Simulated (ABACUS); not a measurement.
TaC

Input file:

```
INPUT_PARAMETERS
suffix              TaC
calculation         scf
basis_type          pw
pseudo_dir          ./
symmetry            1
dft_functional      pbesol
ecutwfc             82
pseudo_rcut         7
nspin               1
nbands              13
ks_solver           dav
smearing_method     fd
smearing_sigma      0.00367493
scf_thr             1e-08
scf_nmax            100
mixing_type         broyden
mixing_beta         0.7
cal_force           1
cal_stress          1
out_chg             1
out_pot             2
out_elf             1
```

Run with:

```sh
OMP_NUM_THREADS=1 mpirun -np 4 abacus > log
```

Below, planes, directions and counts refer to the conventional cell (a = 4.45 Å, b = 4.45 Å, c = 4.45 Å, α = 90.00°, β = 90.00°, γ = 90.00°).

Space group Fm-3m.

Method: ABACUS, Kohn-Sham DFT of a periodic cell, PBEsol, PseudoDojo NC SR 0.4.1 PBEsol standard.

Core electrons are replaced by pseudopotentials, and the valence fields are smoothed inside the atomic spheres.

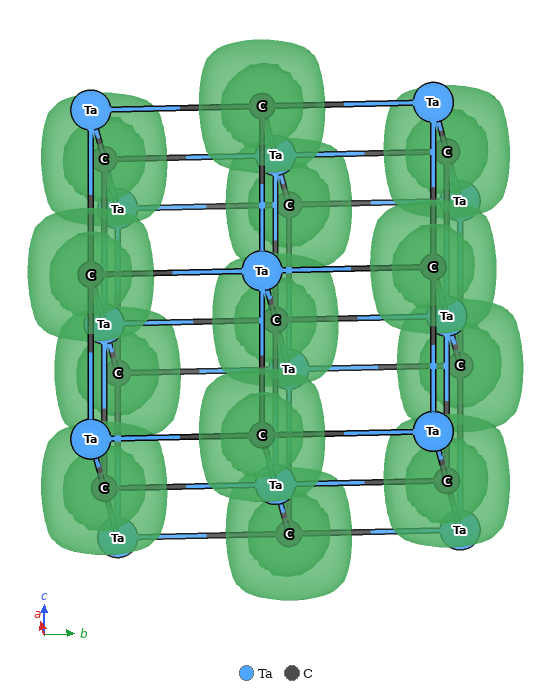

Figure 1. Isosurface of the electron localisation function at 0.7 (green), seen at an oblique angle. Core shells and regions of very low density are left out. Sticks mark near contacts.

> Identify the bonds, lone pairs and shells in this picture.

At this value the surface marks out four regions wrapped around C (the valence shell of each), counted in one cell of 8 atoms. Regions shared between cells count once.


Ta–C (2.22 Å): the ELF peaks at about 0.75 in the valence shell of C, 0.7 Å from its nucleus, and is about 0.25 at the midpoint.

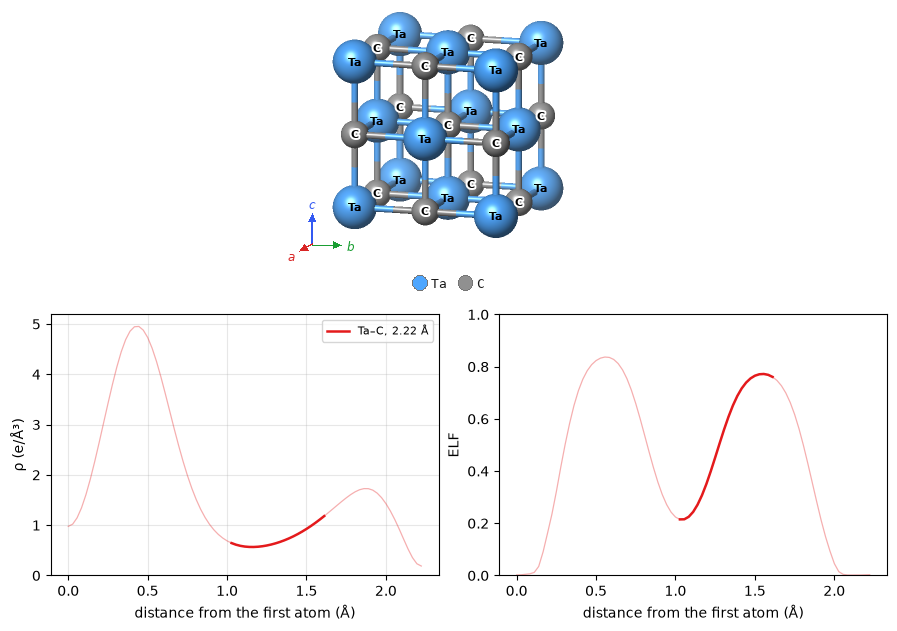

Figure 2. Valence charge density (pseudo) and ELF along straight lines between neighbouring atoms. Thin, pale parts lie inside the atomic spheres. The structure is drawn too.

> What can be read from the curves?

Ta–C (2.22 Å): ρ at the midpoint is about 0.58 e/Å³; the ELF peaks at about 0.75 in the valence shell of C, 0.7 Å from its nucleus, and is about 0.25 at the midpoint.

The PBEsol single point behind this (2 atoms in its input) took 12 s of wall time on 4 MPI ranks of Intel Xeon Platinum 8259CL (Skylake/Cascade Lake). The host was shared with other jobs, which can slow a run.
